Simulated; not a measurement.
# H2O (singlet): inputs that go wrong at distance O1–H2 = 0.884 Å

2 inputs are run for H2O (singlet) as typed; the log has to tell whether the result can be used and what must change.

The runs use an electronic-structure code, Gaussian basis; the settings change from run to run.

**1. The geometry**

The geometry derives from a PBE0/def2-TZVP stationary point (not a proven minimum). One bond is set to the value named and the two fragments are kept rigid.

3 atoms, charge 0, spin multiplicity 1.

Atoms are counted from 1 here; the program's logs count them from 0.

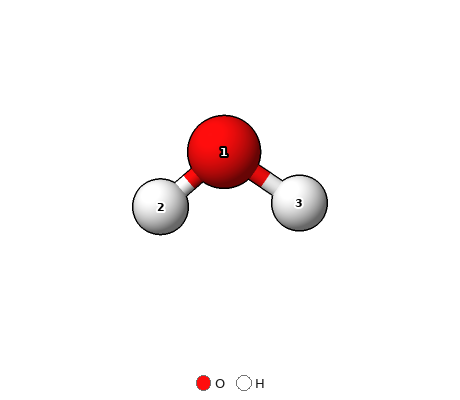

The structure; oxygen red, hydrogen white; atoms are numbered from 1 in the order of the file.

**2. Try 1**

Contents of in.yaml:

```yaml
crystal:
  periodic: [false, false, false]
  atoms:
    - {symbol: O, position_ang: [0.000000, -0.062747, -0.003354]}
    - {symbol: H, position_ang: [0.000000, 0.475032, -0.704958]}
    - {symbol: H, position_ang: [0.000000, 0.520981, 0.758196]}
basis:
  gaussian: {orbitals: cc-pVTZ}
magnetization: {spin_polarized: false}
hamiltonian: {xc: {name: PBE0}}
correlation: {method: fic_mrcisd_q, electrons: valence}
```

On the command line:

```console
> dft run in.yaml --threads 1 --pin off --events-out ev --progress --plain --max-ram 2393MiB
```

Output:

```text
Error: this correlation method needs an active space: name one as the reference
```

It took 0.03 s on 1 thread of Arm Neoverse V2, shared host.

What is wrong: The run was refused. This method needs an active space and has none. To mend it, add an active_space block.

**3. Try 2**

Contents of in.yaml:

```yaml
crystal:
  periodic: [false, false, false]
  atoms:
    - {symbol: O, position_ang: [0.000000, -0.062747, -0.003354]}
    - {symbol: H, position_ang: [0.000000, 0.475032, -0.704958]}
    - {symbol: H, position_ang: [0.000000, 0.520981, 0.758196]}
basis:
  gaussian: {orbitals: def2-TZVPP}
magnetization: {spin_polarized: false}
correlation: {method: ccsdtq, electrons: all, diis_vectors: 12}
output: {forces: true}
```

Launched as before.

Output:

```text
Functional definition: HF
  name "HF"
  cite "Fock, Z. Phys. 61, 126 (1930) doi:10.1007/BF01340294"
  parent pbe
  exchange = exact_x
  correlation = 0
713 factors; integrals over basis functions are off by at most 2.2e-7 eV
mean field evaluation 1: about -2067.8702 eV, gradient 3.3e1 eV
mean field evaluation 2: about -2067.8698 eV, gradient 3.3e1 eV
mean field evaluation 4: about -2069.6550 eV, gradient 1.4e0 eV
mean field evaluation 8: about -2069.6617 eV, gradient 5.1e-4 eV
mean field evaluation 16: about -2069.6617 eV, gradient 2.2e-6 eV
mean field -2069.66172930 eV, -76.0586656848 hartree, gradient 2.2e-6 eV, S^2 0.000000; 0 other end points of the search recorded, 0 dependent functions left out
reference -2069.66172930 eV, -76.0586656848 hartree; 5, 5 occupied and 54, 54 virtual orbitals, 713 factors
Error: the run needs more than the 2.33 GiB of memory given, because the steps of its equations don't fit beside its arrays
refused for memory
```

Run time: 7.5 s. Hardware: 1 thread of Arm Neoverse V2, shared host; peak memory 0.63 GiB.

What is wrong: The run was refused for memory. The method is too large for the memory allowed. Fix: freeze cores, shrink the basis or take a lower level.

**4. How the runs ended**

| try | level | ended | cause | time |
| --- | --- | --- | --- | --- |
| 1 | 'fic_mrcisd_q'/cc-pVTZ | refused | this method needs an active space and has none | 0.03 s |
| 2 | CCSDTQ on RHF/def2-TZVPP | out of memory | the method is too large for the memory allowed | 7.5 s |

1 refused, 1 out of memory.
